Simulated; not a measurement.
# From PBE to G0W0: ZnSe (Stilleite)

How far does one-shot GW move the PBE gap of ZnSe (Stilleite)?

Main program and level: unnamed code; PBE, then G0W0 on it, plane waves, PAW.

**Experimental background.**

- Gap 2.695 ± 0.003 eV: excitonic gap from free-exciton PL, not corrected for exciton binding; photoluminescence; 300 K; bulk crystal (Bridgman-grown crystal, polished and etched) (“Alloy Disordering Effects on the Thermal Conductivity and Energy Gap Temperature Dependence of Cd1−xZnxSe Ternary Crystals Grown by the Bridgman Method”, 2023, pmc:10253836).

### 1. Set-up

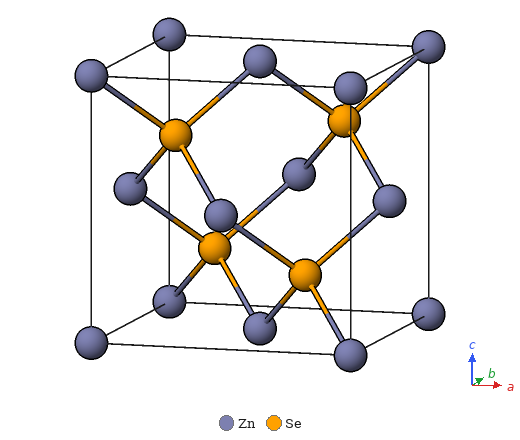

Start, viewed slightly off an axis; zinc blue, selenium orange. This picture shows the conventional cell, with its axes. Bonds to atoms that aren't drawn are left out. Some periodic images of atoms are drawn too.

The cell and positions come from the Crystallography Open Database and are kept as given unless a step says otherwise.

### 2. The PBE band structure

Levels along a band path, at the cheap level, show where the edges lie and whether the meshes to come will hold them.

This step: DFT, PBE, plane waves, PAW; PAW set soft_1.

File input.yaml:

```yaml
crystal:
  lattice:
    - [0.0, 2.8338, 2.8338]
    - [2.8338, 0.0, 2.8338]
    - [2.8338, 2.8338, 0.0]
  atoms:
    - { symbol: Zn, position: [0.0, 0.0, 0.0] }
    - { symbol: Se, position: [0.25, 0.25, 0.25] }
kpoints:
  mp_grid: { grid: [8, 8, 8] }
  band_path:
    path:
      - [[0.0, 0.0, 0.0], [-0.5, -0.5, 0.0], [-0.375, -0.375, 0.25]]
      - [[-0.375, 0.0, 0.375], [0.0, 0.0, 0.0], [0.0, 0.0, 0.5], [-0.5, -0.25, 0.25], [-0.5, -0.5, 0.0]]
    npoints: 10
hamiltonian:
  xc: pbe
  pseudopotentials: { kind: paw, paw: { folder: soft_1 } }
scf:
  occupations: { method: fermi_dirac, width: 0.02 }
  n_extra_bands: 4
output:
  eigenvalues: true
  write_density: true
  write_potential: true
  elf: true
  volumetric_format: npy
```

Started as:

```console
> dft run input.yaml --threads 3 --pin off --max-ram 92160MiB --backend cuda --events-out ev --progress --plain --runs-dir out --devices 1 --max-vram 13GiB
```

Numbers of over 12 decimals in the logs are rounded to 6 here.

What it wrote:

```text
scf.n_extra_bands = 4 over 14 filled bands (N_el = 28.0): the run solves 18 bands
GPUs: using 1 of 1 available (devices: 1).
Engine: dft, x86_64-unknown-linux-gnu
Pseudopotentials: kind: paw
Pseudopotential: Zn, paw, valence charge 12, recommended cutoff 420 eV (normal), soft_1/Zn.paw
Pseudopotential: Se, paw, valence charge 16, recommended cutoff 420 eV (normal), soft_1/Se.paw
Functional definition: PBE
  parameter kappa = 0.804
  parameter beta = 0.066725
  exchange = pbe_x(kappa = kappa, mu = beta*pi^2/3)
  correlation = pbe_c(beta = beta)
device memory: the entry about to start is reckoned to put 0.8 GiB on a device that reports 61.1 GiB free (of which the cap on the GPU budget leaves the run 13.0 GiB)
GPU FFT provider: cuFFT
GPU libraries: cuBLAS 13.8.2, cuFFT 12.4.0, cuSOLVER 12.3.4
Crystal: 2 atoms, lattice volume = 45.513 Å³
Basis set: ecut = 420 eV, 893 PW (Γ)
Bands: 18, of which v1, the nominal top of the filled ones, is band 14 counted from 1 (13 counted from 0)
Symmetry: 24 space group operations
Space group: F-43m (ITA 216), of the structure as read, at distance tolerance 3.6e-5 Å
k-points: 29 of 512 (time reversal used)
Non-local potential: Zn, projectors of the file, l = 0: 2, l = 1: 2, l = 2: 3, l = 3: 1
Non-local potential: Se, projectors of the file, l = 0: 2, l = 1: 2, l = 2: 3, l = 3: 1
PAW form: soft (Blöchl's): semilocal exchange-correlation on the pseudo side does not see the compensation charge
PAW one-centre angular grid: Zn, 590 points (default); XC on 64 Gauss nodes
PAW one-centre angular grid: Se, 590 points (default); XC on 64 Gauss nodes
Initial density: superposition of atomic densities (chi_scale 0.1, normalization cell, long waves kept (reshape's long-wave potential 0.00 eV rms))
Initial wavefunctions: pseudopotential atomic-orbital guess
GPU buffer pool allocated for 19683 grid points (all kernels)
GPU transforms: local potential and band sums: pruned to the plane-wave sphere, on 25×27×27
Functional: x = pbe(κ = 0.804, μ = 0.219515), c = pbe(β = 0.066725)
SCF iter   1: F=—  HF=-8789.872758 eV  |F-HF|=—  |Δ(HF+E_count)|=         —  Δρ=6.16e-2  dr2=1.06e0  ethr=3.10e-3  ⟨swp⟩=6.2  Hψ=2841  notcnv=0
preconditioner: auto → none  [insulator: Δε(μ)=1.156 eV  Ē_g=12.790 eV  σ=0.020 eV  W_gap=1.00  n_scr=14 (ndim 8)  ℏωp=23.4 eV  f_vac=0.060  D(μ)=0.00/eV (n_scr^D=0)  ε∞_Penn≈4.3]
SCF iter   2: F=—  HF=-8789.629472 eV  |F-HF|=—  |Δ(HF+E_count)|=   2.43e-1  Δρ=2.57e-2  dr2=2.00e-1  ethr=3.10e-3  ⟨swp⟩=3.0  Hψ=1208  notcnv=0
SCF iter   3: F=—  HF=-8789.542932 eV  |F-HF|=—  |Δ(HF+E_count)|=   8.65e-2  Δρ=1.23e-2  dr2=3.65e-2  ethr=7.13e-4  ⟨swp⟩=2.1  Hψ=1104  notcnv=0
SCF iter   4: F=—  HF=-8789.537356 eV  |F-HF|=—  |Δ(HF+E_count)|=   5.58e-3  Δρ=2.80e-3  dr2=2.07e-3  ethr=1.30e-4  ⟨swp⟩=2.0  Hψ=1103  notcnv=0
SCF iter   5: F=—  HF=-8789.537660 eV  |F-HF|=—  |Δ(HF+E_count)|=   3.03e-4  Δρ=1.03e-3  dr2=3.13e-4  ethr=7.39e-6  ⟨swp⟩=2.0  Hψ=899  notcnv=0
SCF iter   6: F=—  HF=-8789.537764 eV  |F-HF|=—  |Δ(HF+E_count)|=   1.04e-4  Δρ=7.93e-5  dr2=2.18e-6  ethr=1.12e-6  ⟨swp⟩=2.0  Hψ=945  notcnv=0
SCF iter   7: F=—  HF=-8789.537779 eV  |F-HF|=—  |Δ(HF+E_count)|=   1.50e-5  Δρ=3.67e-5  dr2=5.41e-7  ethr=7.77e-9  ⟨swp⟩=2.0  Hψ=928  notcnv=0
SCF iter   8: F=-8789.537778 eV  HF=-8789.537778 eV  |F-HF|=3.77e-8  |Δ(HF+E_count)|=   1.37e-7  Δρ=1.39e-5  dr2=4.75e-8  ethr=3.57e-10  ⟨swp⟩=1.0  Hψ=1566  notcnv=0
SCF 1 converged in 8 iterations: F = -8789.537778 eV  dr2 = 4.75e-8
  greatest PAW one-centre occupation: 1.000 electrons in one spin orbital (limit 2), on the Se atom at site 1 (counted from 0), in its partial waves of l = 2
device memory: the entry about to start is reckoned to put 1.0 GiB on a device that reports 54.0 GiB free (of which the cap on the GPU budget leaves the run 13.0 GiB)
NSCF: frozen V_eff on 62 k-points, pencils in batches of 32, up to order 80
SCF converged after 8 iterations
Free energy (F): -8789.537778 eV
Harris-Foulkes:  -8789.537778 eV  (|F-HF|=3.77e-8)
Internal energy: -8789.537778 eV  (E = F + TS)
E sigma→0 (E₀):  -8789.537778 eV
Fermi energy:    7.194677 eV
--- Per-component energies (eV) ---
  E_band       = -388.199965
  E_kinetic    = 258.346434
  E_local      = -4840.004040  (includes V_loc(G=0)·N_el)
  E_nonlocal   = 465.988597
  E_hartree    = 2238.777702
  E_xc         = -163.571203
  E_vxc        = -141.448009  (∫ρ·V_xc dr)
  E_paw        = -4028.131764  (= ΣΔE_a)
  E_vpaw       = -608.645337  (= ΣTr[D̂ρ^β])
  E_aug_tail   = -0.000658  (compensation charges beyond the density's cutoff)
  E_ewald      = -2720.942845
  E_smearing   = -0.000000  (= −TS)
  E_closure    = 0.000000  (closes the sum)
  Σ components = -8789.537778   (vs F -8789.537778, Δ=0.00e0)
--- Band table (eV; the first three rows and the last of 29) ---
  k-point 0: bands = [... 10 lower, 0.3716, 6.5414, 6.5414, 6.5414, 7.8259, 12.3501, 12.3501, 12.3501]
  k-point 1: bands = [... 10 lower, 0.3702, 5.2251, 6.3894, 6.3894, 8.8110, 12.2887, 12.6037, 12.6037]
  k-point 2: bands = [... 10 lower, 0.3717, 3.4972, 6.0644, 6.0644, 9.2857, 12.9823, 12.9823, 13.1020]
  k-point 28: bands = [... 10 lower, 0.6714, 1.8564, 3.7810, 3.8790, 12.0240, 12.0861, 13.5097, 14.2540]
```

It took 6.9 s on 1 × NVIDIA H100 80GB HBM3 (shared by 6 runs) with 3 threads of AMD EPYC 7R13 (Zen 3), shared host; peak memory 0.91 GiB.

The column dr2 measures how far the density is from self-consistency, as an energy; F and HF (Harris–Foulkes) agree once it is small.

This step gave:

* filled bands: 14
* gap: 1.285 eV
* valence top at: Γ
* conduction bottom at: Γ
* least direct gap: 1.285 eV

The gap is direct, at Γ.

Electronic bands along the path, in eV, zero at the top of the highest nominally filled band:

```tsv
point	band 11	band 12	band 13	band 14	band 15	band 16	band 17	band 18
Γ	-6.17	0.00	0.00	0.00	1.28	5.81	5.81	5.81
X	-5.99	-4.75	-2.19	-2.19	2.99	3.46	10.72	11.25
U	-5.91	-4.72	-3.09	-1.79	3.59	5.60	9.04	9.27
jump to K	-5.91	-4.72	-3.09	-1.79	3.59	5.60	9.04	9.27
Γ	-6.17	0.00	0.00	0.00	1.28	5.81	5.81	5.81
L	-6.01	-5.23	-0.87	-0.87	2.54	6.39	6.39	8.57
W	-5.87	-4.68	-2.76	-2.66	5.48	5.54	6.97	7.71
X	-5.99	-4.75	-2.19	-2.19	2.99	3.46	10.72	11.25
```

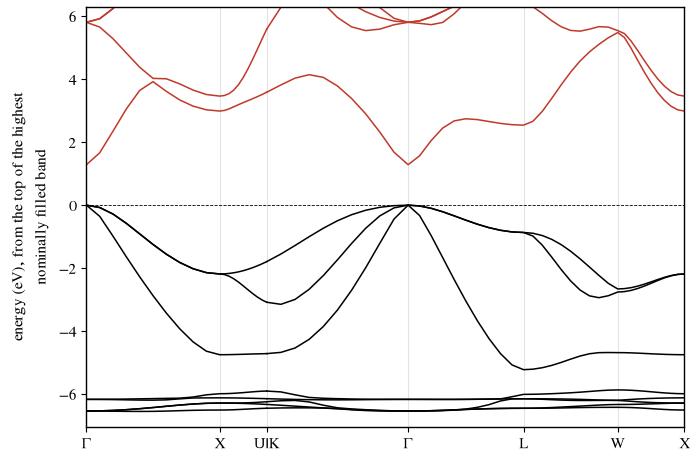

Electronic bands along the path; lines of filled and empty bands in two colours.

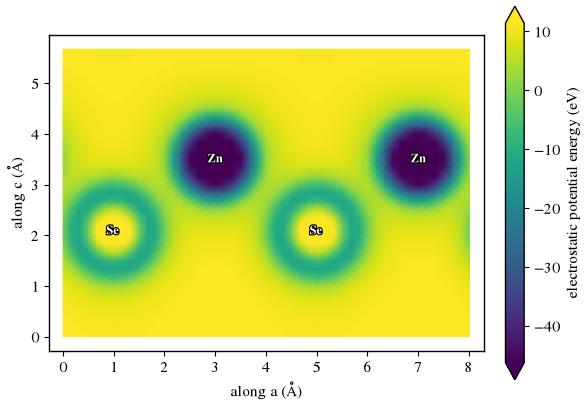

Electrostatic potential energy in the ac plane of a cell with a along [110], b along [-110] and c along [001] of the cube at fractional y = 0.000, with atoms of Zn and Se within 0.2 Å of it. With pseudopotentials it is smooth inside the atoms' cores, unlike the true potential. The map starts off the cell's origin, so that atoms lie inside it.

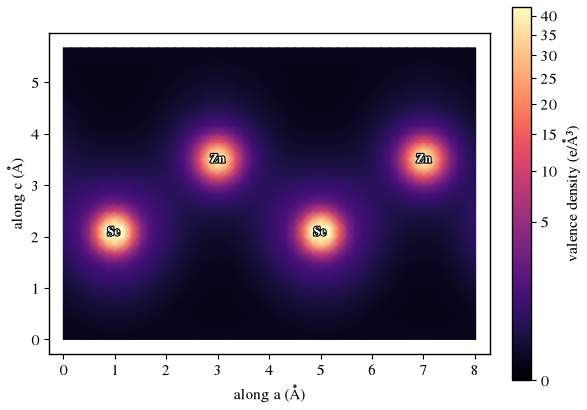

Valence density in the ac plane of a cell with a along [110], b along [-110] and c along [001] of the cube at fractional y = 0.000, with atoms of Zn and Se within 0.2 Å of it. It is the smooth field of the valence electrons, not physical close to the nuclei. The map starts off the cell's origin, so that atoms lie inside it. The colour scale is stretched toward low values.

### 3. The quasiparticle correction

Now the one-shot GW correction: screening in the RPA, then the self-energy of the levels asked for. This step takes hard PAW files.

This step: G0W0 on PBE, plane waves, PAW.

File input.yaml:

```yaml
crystal:
  lattice:
    - [0.0, 2.8338, 2.8338]
    - [2.8338, 0.0, 2.8338]
    - [2.8338, 2.8338, 0.0]
  atoms:
    - { symbol: Zn, position: [0.0, 0.0, 0.0] }
    - { symbol: Se, position: [0.25, 0.25, 0.25] }
kpoints:
  mp_grid: { grid: [8, 8, 8] }
hamiltonian:
  xc: pbe
  pseudopotentials: { kind: paw, source: dft }
scf:
  occupations: { method: fixed }
gw:
  n_empty_bands: 765
  ecut_chi: 380
  qp_bands: [v2, c2]
  qp_kpoints: band_edges
  screening: { model: contour_deformation }
```

What it wrote:

```text
GPUs: using 1 of 1 available (devices: 1).
[...]
GPU FFT provider: cuFFT
GPU libraries: cuBLAS 13.8.2, cuFFT 12.4.0, cuSOLVER 12.3.4
Crystal: 2 atoms, lattice volume = 45.513 Å³
Basis set: ecut = 660 eV, 1807 PW (Γ)
Bands: 22, of which v1, the nominal top of the filled ones, is band 18 counted from 1 (17 counted from 0)
Symmetry: 24 space group operations
[...]
k-points: 29 of 512 (time reversal used)
[...]
GPU buffer pool allocated for 46656 grid points (all kernels)
[...]
SCF iter   1: F=—  HF=-12954.797319 eV  |F-HF|=—  |Δ(HF+E_count)|=         —  Δρ=9.96e-2  dr2=3.20e0  ethr=3.10e-3  ⟨swp⟩=5.0  Hψ=2383  notcnv=0  defer=49
[...]
SCF iter   8: F=-12953.680224 eV  HF=-12953.680224 eV  |F-HF|=4.09e-9  |Δ(HF+E_count)|=   1.18e-6  Δρ=3.27e-6  dr2=3.14e-9  ethr=2.78e-10  ⟨swp⟩=4.6  Hψ=2665  notcnv=0
SCF 1 converged in 8 iterations: F = -12953.680224 eV  dr2 = 3.14e-9
[...]
NSCF: frozen V_eff on 29 k-points, pencils in batches of 32, up to order 88
the band table was solved once the SCF had ended and its energy, with any forces and stress, was formed, with the checks that follow a solve (2897 applications of the Hamiltonian). They found nothing against the state; the energy, forces and stress were not computed again (output.eigenvalues in the input reference)
[...]
NSCF: frozen V_eff on 29 k-points
G₀W₀ screening: q 1/29
[... further progress lines ...]
SCF converged after 8 iterations
Free energy (F): -12953.680224 eV
[...]
Internal energy: -12953.680224 eV  (E = F + TS)
E sigma→0 (E₀):  -12953.680224 eV
Fermi energy:    8.145973 eV
[...]
--- Band table (eV; the first three rows and the last of 29) ---
  k-point 0: bands = [... 14 lower, 1.9778, 8.1460, 8.1460, 8.1460, 9.4361, 13.9578, 13.9578, 13.9578]
  k-point 1: bands = [... 14 lower, 1.9765, 6.8304, 7.9943, 7.9943, 10.4214, 13.8975, 14.2115, 14.2115]
  k-point 2: bands = [... 14 lower, 1.9780, 5.1033, 7.6699, 7.6699, 10.8961, 14.5895, 14.5895, 14.7124]
  k-point 28: bands = [... 14 lower, 2.2781, 3.4651, 5.3869, 5.4867, 13.6284, 13.7012, 15.1177, 15.8594]
--- G₀W₀: contour deformation, 8 samples at zero and on the imaginary axis and 3 off it, 512 q-points, 765 empty bands' worth ---
  eigenvalues of the whole cell's RPA ε∞ on this k-mesh (on a slab, of 1 + 4πα/V) = 7.3735, 7.3735, 7.3735; static W/v taken at q = 0 is 0.135621
  bands read: the sum over 783 bands ends inside a degenerate multiplet in 4 slots, whose members it reads at an even weight; the widest, k=0: bands 783 to 784 (counted from 1) at 1/2 each
  gw.qp_kpoints: band_edges: 14 of 29 stored k-points solved, in 1 pass; an edge of the gap read off the rows below is read off those points alone
    valence top: of the k-points left out ik 10 came nearest to being solved in a further pass, in band 18 (counted from 1, as in the quasiparticle table): it holds the edge there only if its correction is more favourable than any solved in that band by at least 0.527 eV; those differ by 0.050 eV
    conduction bottom: of the k-points left out ik 18 came nearest to being solved in a further pass, in band 19 (counted from 1, as in the quasiparticle table): it holds the edge there only if its correction is more favourable than any solved in that band by at least 1.922 eV; those differ by 0.248 eV
    ik  band        ε_KS         Σx   Σc(E_QP)       V_xc       Z   E_QP_lin       E_QP  E_QP is
     0    17      8.1460   -21.7510     1.8368   -18.8897  0.7695     7.0936     7.1215  root
     0    18      8.1460   -21.7510     1.8368   -18.8897  0.7695     7.0936     7.1215  root
     0    19      9.4361    -9.9031    -3.8534   -13.7977  0.7997     9.4773     9.4773  root
     0    20     13.9578    -6.9956    -4.4806   -11.6586  0.7789    14.1409    14.1402  root
     1    17      7.9943   -21.4804     1.8725   -18.5782  0.7686     6.9355     6.9645  root
     1    18      7.9943   -21.4804     1.8725   -18.5782  0.7686     6.9355     6.9645  root
     1    19     10.4214   -10.6056    -3.7948   -14.4079  0.7923    10.4289    10.4289  root
     1    20     13.8975    -7.3839    -4.4617   -11.9728  0.7783    14.0249    14.0246  root
     2    17      7.6699   -20.9542     1.9511   -17.9609  0.7663     6.5965     6.6277  root
     2    18      7.6699   -20.9542     1.9511   -17.9609  0.7663     6.5965     6.6277  root
     2    19     10.8961    -9.1591    -4.1182   -13.3868  0.7927    11.0058    11.0056  root
     2    20     14.5895    -7.2166    -4.6326   -12.0273  0.7696    14.7683    14.7676  root
     3    17      7.3873   -20.5020     2.0113   -17.4377  0.7643     6.3013     6.3344  root
     3    18      7.3873   -20.5020     2.0113   -17.4377  0.7643     6.3013     6.3344  root
     3    19     10.7766    -8.9184    -4.0701   -13.1115  0.7948    10.8997    10.8994  root
     3    20     14.6049    -7.1924    -4.5336   -11.8827  0.7716    14.7621    14.7615  root
     4    17      7.2792   -20.3205     2.0311   -17.2325  0.7635     6.1885     6.2223  root
     4    18      7.2792   -20.3205     2.0311   -17.2325  0.7635     6.1885     6.2223  root
     4    19     10.6924    -8.9709    -4.0326   -13.1250  0.7955    10.8141    10.8138  root
     4    20     14.5367    -7.1867    -4.4715   -11.8056  0.7736    14.6846    14.6841  root
     5    17      7.7225   -21.0489     1.9390   -18.0745  0.7667     6.6567     6.6871  root
     5    18      7.7225   -21.0489     1.9390   -18.0745  0.7667     6.6567     6.6871  root
     5    19     10.8646   -11.1997    -3.8218   -15.0192  0.7878    10.8623    10.8623  root
     5    20     13.2120    -6.7624    -4.3154   -11.2074  0.7869    13.3419    13.3416  root
     8    17      6.5974   -19.7825     2.1855   -16.5536  0.7575     5.5180     5.5539  root
     8    18      7.0484   -20.0054     2.0925   -16.8516  0.7614     5.9517     5.9871  root
     8    19     11.4785    -9.4377    -4.1453   -13.7064  0.7887    11.6022    11.6019  root
     8    20     14.0327    -6.9133    -4.3551   -11.3421  0.7784    14.1065    14.1064  root
    11    17      7.2597   -20.3212     2.0354   -17.2469  0.7633     6.1881     6.2209  root
    11    18      7.9429   -21.3877     1.8846   -18.4683  0.7682     6.8785     6.9081  root
    11    19     11.2250   -10.2107    -4.1462   -14.4414  0.7865    11.3096    11.3095  root
    11    20     13.7141    -7.6028    -4.3601   -12.0490  0.7803    13.8004    13.8002  root
    12    17      6.8982   -19.9155     2.1629   -16.6932  0.7594     5.8020     5.8388  root
    12    18      6.8982   -19.9155     2.1629   -16.6932  0.7594     5.8020     5.8388  root
    12    19     12.0737    -8.9738    -4.2374   -13.3871  0.7851    12.2500    12.2495  root
    12    20     12.1769    -7.6755    -4.1344   -11.7993  0.7902    12.1663    12.1663  root
    14    17      5.7067   -19.2908     2.5869   -15.6418  0.7444     4.5990     4.6447  root
    14    18      6.5578   -19.3354     2.2190   -16.0464  0.7564     5.4488     5.4879  root
    14    19     11.9019    -8.2780    -4.0429   -12.3965  0.7913    11.9777    11.9776  root
    14    20     13.7440    -8.5786    -4.6558   -13.3585  0.7655    13.8686    13.8682  root
[...]
20    17      5.9629   -18.3178     2.3250   -14.9182  0.7496     4.8456     4.8884  root
    20    18      5.9629   -18.3178     2.3250   -14.9182  0.7496     4.8456     4.8884  root
    20    19     11.1350    -7.0965    -3.6262   -10.6503  0.8025    11.0627    11.0626  root
    20    20     11.6121    -9.0060    -3.9369   -13.0548  0.7914    11.7242    11.7240  root
    23    17      5.7406   -19.5074     2.5762   -15.8730  0.7450     4.6380     4.6824  root
    23    18      6.6841   -19.5130     2.1864   -16.2612  0.7581     5.5808     5.6188  root
    23    19     12.3777    -9.5590    -4.4185   -14.1479  0.7794    12.5485    12.5480  root
    23    20     13.6979    -6.8507    -4.1992   -11.0572  0.7830    13.7052    13.7052  root
    28    17      5.3869   -20.4351     3.0231   -16.3074  0.7376     4.2276     4.2823  root
    28    18      5.4867   -16.7701     2.3075   -13.4175  0.7436     4.3972     4.4416  root
    28    19     13.6284    -8.0722    -4.0931   -12.1185  0.7790    13.5817    13.5817  root
    28    20     13.7012   -10.0850    -5.0125   -15.3698  0.7555    13.9756    13.9736  root
```

The job ended after 6.9 min (1 × NVIDIA H100 80GB HBM3 (shared by 6 runs) with 3 threads; peak memory 5.7 GiB).

Numbers from this step:

* bands summed: 783
* RPA ε∞ on this mesh (eigenvalues): 7.374, 7.374, 7.374
* plane waves in the screening matrix: 749
* q-points in the mesh: 512
* G0W0 gap on the mesh: 2.356 eV
* k of the valence top: 0, 0, 0
* k of the conduction bottom: 0, 0, 0
* starting gap on the mesh: 1.290 eV
* Z at the valence top: 0.7695
* Z at the conduction bottom: 0.7997
* least direct G0W0 gap on the computed points: 2.356 eV

The gap on the mesh goes from 1.29 eV to 2.36 eV, a correction of +1.07 eV. Between the two edge states, bare exchange in place of the xc potential would open the gap by 6.76 eV, and correlation takes back 5.69 eV.

Limits: finite bands, cutoff and mesh; no spin-orbit coupling. v1 is the top filled band, c1 the lowest empty one. Levels before and after the correction, in eV, zero at the valence-band top of each column:

```tsv
	conduction bottom	valence top
Kohn-Sham	1.29	0.00
G0W0	2.36	0.00
```

```tsv
	level	occupation	energy (eV)
Kohn-Sham	Γ v2-v1	2	0.000
Kohn-Sham	Γ c1	0	1.290
Kohn-Sham	Γ c2	0	5.812
G0W0	Γ v2-v1	2	0.000
G0W0	Γ c1	0	2.356
G0W0	Γ c2	0	7.019
```

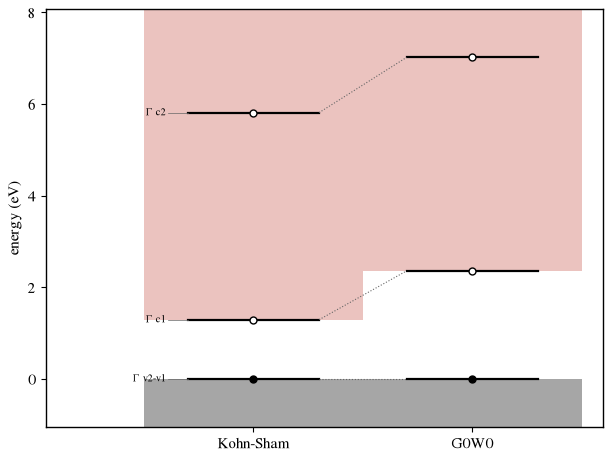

Levels before and after the correction. Shaded: valence and conduction bands. Filled marks are occupied levels, open marks empty ones.

(Part 1 of 2 ends here.)

[Paths, hosts, dates, memory and timing lines, banners, echoed tables and standing remarks are left out of the program output.]

[Logs are printed without paths, hosts, clocks, repeated set-up lines and the standing remarks that a program may print on its own settings, such as how far it seeks lower states.]

[Runs of the session that timed out or met a known fault of the program may be left out.]

[Cells called generated may have been cut or substituted from an entry of the Crystallography Open Database or the Materials Project.]

[Hosts, paths, dates, database ids (printed as entryN), source tags and the programs' standing remarks are cut or masked in the printed files.]
